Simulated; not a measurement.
**Single-point calculation, with input and output: Ti**

- system: Ti (P6/mmm, 3 atoms in the cell)
- method: DFT PBEsol, scalar-relativistic, plane waves, PAW, no spin polarisation

The structure derives from a Materials Project entry. It belongs to a series of runs on one base structure; here: states by energy: transport at constant relaxation time. Figures and captions count atoms from 1; the log counts them from 0 in places.

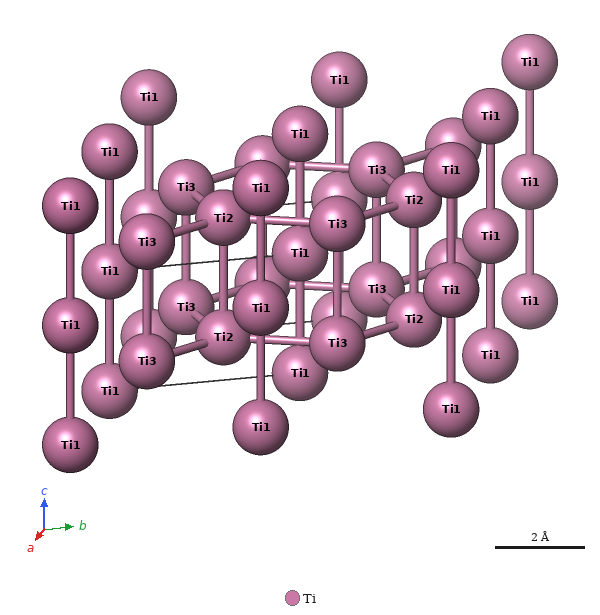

*The input geometry (ball-and-stick view of the cell of the calculation, repeated 2 × 2 × 2, seen slightly off an axis; atoms are numbered from 1 in the order of the input).*

Input
```yaml
crystal:
  lattice:
    - [4.5235141488, 0.0, 0.0]
    - [-2.2617570744, 3.9174781673, 0.0]
    - [0.0, 0.0, 2.7967118043]
  atoms:
    - { symbol: Ti, position: [0.0, 0.0, 0.0] }
    - { symbol: Ti, position: [0.3333333333, 0.6666666667, 0.5] }
    - { symbol: Ti, position: [0.6666666667, 0.3333333333, 0.5] }
basis:
  ecutwfc: 420
kpoints:
  mp_grid: { grid: [12, 12, 14] }
hamiltonian:
  xc: pbesol
scf:
  occupations: { method: fermi_dirac, width: 0.15 }
output:
  eigenvalues: true
  states_by_energy: {}
checkpoint:
  read: start.run
  write: ck
  compress: false
  write_wavefunctions: false
  write_every: 100000
```

Hardware: 1 thread of Intel Xeon (Sapphire Rapids), 32 GiB of memory available, shared host.

Run as:
```bash
dft run input.yaml --threads 1 --pin off --max-ram 3072MiB --backend cpu --events-out ev --progress --plain --runs-dir out
```

What the program printed
```
Warning: checkpoint.read: basis.xc_grid differs: saved 2, current 1 (points along each axis for each point of the dense box; where the key is left out runs that use forces, runs that use the stress, dielectric runs by a finite field, finite-displacement phonons, runs of phonons.displacement_patterns under a GGA or a meta-GGA, phonons by method: dfpt, dielectric runs by the response, runs on support functions, runs on PAW files under a meta-GGA or a hybrid on one, runs at kind: all_electron or under a hybrid on a GGA, runs under a text's formulas of a gradient, and runs on PAW files that evaluate rPW86 or Becke's exchange or LYP's correlation can take a finer level, which can go by the root key accuracy; a number is taken as typed: the saved number, typed, holds this deck to the state's level, where the deck is accepted there); the SCF iterates at this deck's level from the saved density; a trajectory continued from that state goes on on another energy surface; basis.xc_grid: 2, typed and accepted, keeps it on the saved one
band count auto-derived: 23 (N_el = 36.0; filled up to band 18; 22 by the electrons, moments and atoms)
Engine: dft, x86_64-unknown-linux-gnu
Pseudopotentials: kind: paw
Pseudopotential: Ti, paw, valence charge 12, recommended cutoff 420 eV (normal), Ti.paw
Functional definition: PBEsol
  exchange = pbesol_x
  correlation = pbesol_c
Crystal: 3 atoms, lattice volume = 49.560 Å³
Basis set: ecut = 420 eV, 951 PW (Γ)
Bands: 23, of which v1, the nominal top of the filled ones, is band 18 counted from 1 (17 counted from 0)
Symmetry: 24 space group operations
Space group: P6/mmm (ITA 191), of the structure as read, at distance tolerance 3.7e-5 Å
k-points: 152 of 2016
Non-local potential: Ti, projectors of the file, l = 0: 3, l = 1: 2, l = 2: 3, l = 3: 1
PAW form: soft (Blöchl's): semilocal exchange-correlation on the pseudo side does not see the compensation charge
PAW frozen core: Ti, regenerated for the run's functional, and the local potential with it (the file was generated under x = pbe(κ = 0.804, μ = 0.2195149727645171), c = pbe(β = 0.06672455060314922))
PAW one-centre angular grid: Ti, 590 points (default); XC on 64 Gauss nodes
Initial density: read from a saved state, or passed on in memory by an earlier SCF of this step, an earlier step, the calling program or the single point that the run made first
Initial wavefunctions: pseudopotential atomic-orbital guess
Functional: x = pbesol(κ = 0.804, μ = 0.12345679012345678), c = pbesol(β = 0.046)
iter 1 solved again at ethr=4.63e-9 eV; its pass at ethr=3.10e-3 eV (dr2=1.67e-6 eV) is discarded
SCF iter   1: F=—  HF=-7421.846089 eV  |F-HF|=—  |Δ(HF+E_count)|=         —  Δρ=2.31e-7  dr2=2.45e-11  ethr=4.63e-9  ⟨swp⟩=3.6  Hψ=22681  notcnv=0
eigensolver tolerance schedule: the retry pair's looser diagonalisation over-reported the residual by 67975.91 of it (diagonalisation noise at 0.11 of the residual, at the tolerance the schedule requests for it); recorded, not acted on — ethr = c·dr2/N_el stays at c = 1.0e-1
preconditioner: auto → none  [metal: Δε(μ)=0.003 eV  Ē_g=2.748 eV  σ=0.150 eV  W_gap=0.01  n_scr=8 (ndim 8)  ℏωp=18.3 eV  f_vac=0.000  D(μ)=3.23/eV (n_scr^D=32)]
iter 2 did not close the SCF: its close was put off for the readings that it lacked (scf_convergence_deferred on its scf_iter line)
SCF iter   2: F=-7421.846090 eV  HF=-7421.846090 eV  |F-HF|=0.00e0  |Δ(HF+E_count)|=   1.19e-7  Δρ=1.09e-7  dr2=3.39e-12  ethr=1.00e-12  ⟨swp⟩=2.3  Hψ=6465  notcnv=0
iter 3 did not close the SCF: its close was put off for the readings that it lacked (scf_convergence_deferred on its scf_iter line)
SCF iter   3: F=-7421.846090 eV  HF=-7421.846090 eV  |F-HF|=1.82e-12  |Δ(HF+E_count)|=    0.00e0  Δρ=3.70e-8  dr2=3.86e-13  ethr=1.00e-12  ⟨swp⟩=1.0  Hψ=3496  notcnv=0
iter 4 did not close the SCF: its close was put off for the readings that it lacked (scf_convergence_deferred on its scf_iter line)
SCF iter   4: F=-7421.846090 eV  HF=-7421.846090 eV  |F-HF|=9.09e-13  |Δ(HF+E_count)|=    0.00e0  Δρ=1.13e-8  dr2=2.17e-14  ethr=1.00e-12  ⟨swp⟩=1.0  Hψ=3496  notcnv=0
iter 5 did not close the SCF: its close was put off for the readings that it lacked (scf_convergence_deferred on its scf_iter line)
SCF iter   5: F=-7421.846090 eV  HF=-7421.846090 eV  |F-HF|=9.09e-13  |Δ(HF+E_count)|=  9.09e-13  Δρ=1.35e-9  dr2=3.11e-16  ethr=1.00e-12  ⟨swp⟩=1.0  Hψ=3496  notcnv=0
SCF iter   6: F=-7421.846090 eV  HF=-7421.846090 eV  |F-HF|=1.82e-12  |Δ(HF+E_count)|=  2.73e-12  Δρ=2.92e-10  dr2=4.23e-17  ethr=1.00e-12  ⟨swp⟩=1.0  Hψ=7600  notcnv=0
SCF 1 converged in 6 iterations: F = -7421.846090 eV  dr2 = 4.23e-17
  greatest PAW one-centre occupation: 0.999 electrons in one spin orbital (limit 2), on the Ti atom at site 0 (counted from 0), in its partial waves of l = 0
```

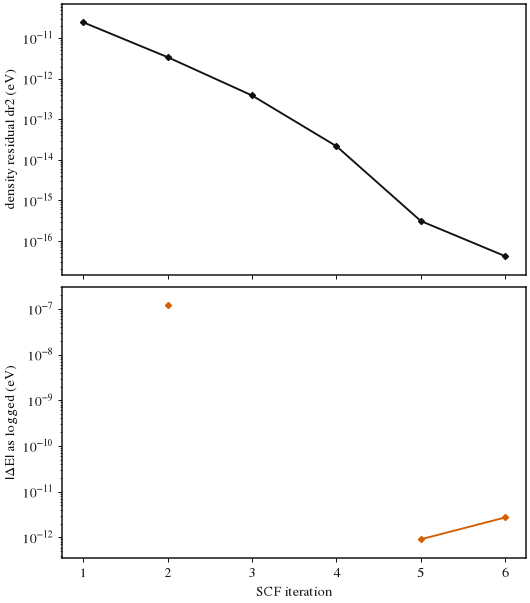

*Convergence of the self-consistent field: density residual dr2 and size of the energy change against the SCF iteration.*

The residual falls at every step.

```
NSCF: frozen V_eff on 8 k-points
SCF converged after 6 iterations
Free energy (F): -7421.846090 eV
Harris-Foulkes:  -7421.846090 eV  (|F-HF|=1.82e-12)
Internal energy: -7421.594003 eV  (E = F + TS)
E sigma→0 (E₀):  -7421.720046 eV
Entropy (-TS):   -0.252086 eV (-84.029 meV/atom)
Fermi energy:    13.907262 eV
--- Per-component energies (eV) ---
  E_band       = -443.682539
  E_kinetic    = 820.279708
  E_local      = -2367.490759  (includes V_loc(G=0)·N_el)
  E_nonlocal   = 28.787506
  E_hartree    = 976.600966
  E_xc         = -291.075850
  E_vxc        = -365.822257  (∫ρ·V_xc dr)
  E_paw        = -3068.156515  (= ΣΔE_a)
  E_vpaw       = -512.639001  (= ΣTr[D̂ρ^β])
  E_aug_tail   = 0.000333  (compensation charges beyond the density's cutoff)
  E_ewald      = -3520.957545
  E_core_change = 0.418153  (= ΣΔE_core)
  E_smearing   = -0.252086  (= −TS)
  E_closure    = 0.000000  (closes the sum)
  Σ components = -7421.846090   (vs F -7421.846090, Δ=0.00e0)
--- Band table (eV; the first three rows and the last of 152) ---
  k-point 0: bands = ["-42.5550", "-42.3377", "-42.1562", "-18.9963", "-18.9963", "-18.9664", "-18.9664", "-18.5989", "-18.4024", "-18.3244", "-18.2877", "-18.2877", "7.7766", "11.8935", "13.2342", "13.2342", "13.3170", "13.3170", "13.9082", "14.6461", "15.2901", "15.2901", "15.8582"]
  k-point 1: bands = ["-42.5507", "-42.3355", "-42.1531", "-18.9904", "-18.9904", "-18.9628", "-18.9628", "-18.6229", "-18.4316", "-18.3486", "-18.2884", "-18.2884", "7.8968", "11.9905", "13.1494", "13.1494", "13.2581", "13.2581", "14.0683", "14.7503", "15.2420", "15.2420", "15.8358"]
  k-point 2: bands = ["-42.5386", "-42.3295", "-42.1445", "-18.9737", "-18.9737", "-18.9529", "-18.9529", "-18.6893", "-18.5133", "-18.4160", "-18.2906", "-18.2906", "8.2476", "12.2523", "12.9172", "12.9172", "13.0971", "13.0971", "14.5356", "15.0601", "15.1757", "15.1757", "15.7581"]
  k-point 151: bands = ["-42.4644", "-42.1959", "-42.1959", "-19.2184", "-19.0338", "-19.0338", "-18.7966", "-18.7362", "-18.7362", "-18.6050", "-18.6050", "-18.2247", "11.1786", "12.4870", "12.4870", "12.7883", "12.7883", "12.9473", "14.6122", "14.6122", "14.7837", "14.7837", "16.1394"]
```

Key numbers

| quantity | value |
| --- | --- |
| outcome | converged |
| space group (tolerance 0.01 Å) | P6/mmm (191) |
| electrons treated | 36 |
| free energy | −7421.8461 eV |
| Fermi energy | 13.907 eV |
| gap on the k-point mesh | none (metallic) |
| wall time | 6.5 min |
| peak memory | 1.1 GiB |

Notes

Results for this metal are sensitive to the k-point mesh.
